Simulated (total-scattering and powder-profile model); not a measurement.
# GeAs₂: one structure, two pair distribution functions

GeAs₂ (space group Pbam, No. 55), with a = 10.597 Å, b = 15.272 Å and c = 3.736 Å (computed by DFT). Both functions were computed from this structure, cut at Q = 27 Å⁻¹.

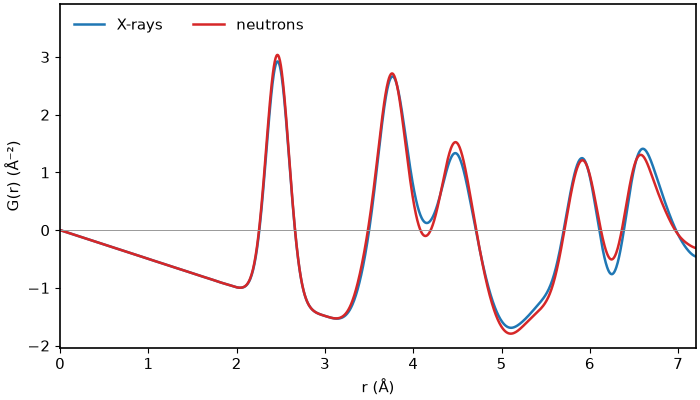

Every pair of atoms contributes at the same distance to both curves, but not with the same weight, since it counts by the product of what both atoms scatter. Ge–Ge pairs, nearest at 3.49 Å, have a weight of 0.96 with X-rays and 1.32 with neutrons (1 would be a pair of average scatterers). X-rays weigh atoms by their electrons (As 33 and Ge 32), neutrons by nuclear scattering lengths (As 6.6 fm and Ge 8.2 fm). Whether GeAs₂ takes this structure at room conditions isn't tested here.
